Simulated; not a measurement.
# Charge states of K_i in KCl

A K interstitial, placed in a void with 8 neighbours (K_i) in KCl (Fm3̄m), in a supercell of 54 atoms. The total energies were computed with r²SCAN, at geometries from PBEsol. Zero on the horizontal axis is the valence edge.

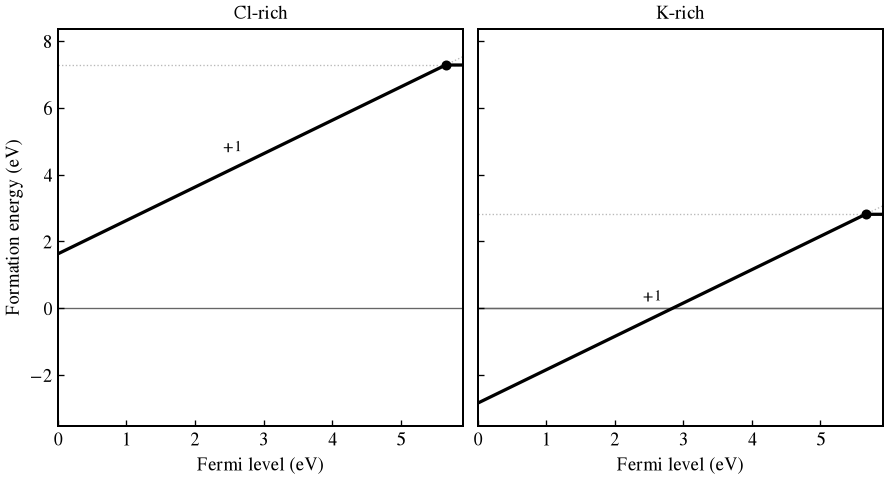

As the Fermi level rises through the gap, the lowest state goes +1 → 0. The transition level is ε(+1/0) = 5.66 eV, counted from the valence edge. Going from Cl-rich to K-rich conditions lowers all formation energies by 4.47 eV and leaves the transition levels where they are. Dotted lines continue the other charge states. Under K-rich conditions the energy falls below zero for some positions of the Fermi level, where the crystal would take up the defect by itself. Each limit is set by that element alone; where another compound of these elements is stable, the true range is narrower. Charge states from +1 to −1 were run. In charge state −1 carriers would sit in a band of the host, so it is left out. Only this site was run; in some charge states another one may be lower. The corrections for finite cell size reach 0.53 eV. The gap is 5.91 eV in r²SCAN, as a rule still less than the measured one.

Wall times in the study that this comes from, which may hold more runs than are used here, all on 4 threads of Arm Neoverse V2, shared host:

| run | level | formula | atoms | charge | k-mesh | cutoff | wall time |
| --- | --- | --- | --- | --- | --- | --- | --- |
| SCF | r2SCAN | K28Cl27 | 55 | -1 | 1×1×1 | 500 eV | 36 s |
| SCF | r2SCAN, spin-polarised | K28Cl27 | 55 | 0 | 1×1×1 | 500 eV | 2 min |
| SCF | r2SCAN | K28Cl27 | 55 | +1 | 1×1×1 | 500 eV | 34 s |
| SCF | r2SCAN | KCl | 54 | 0 | 1×1×1 | 500 eV | 21 s |
| SCF and bands | r2SCAN | KCl | 2 | 0 | 8×8×8 | 500 eV | 1.2 s |
| place-levels (post-processing) | r2SCAN | K28Cl27 | 55 | 0 | – | – | 0.16 s |

Each time is that of one step. Some steps read the files of earlier runs, which need not all be listed here.
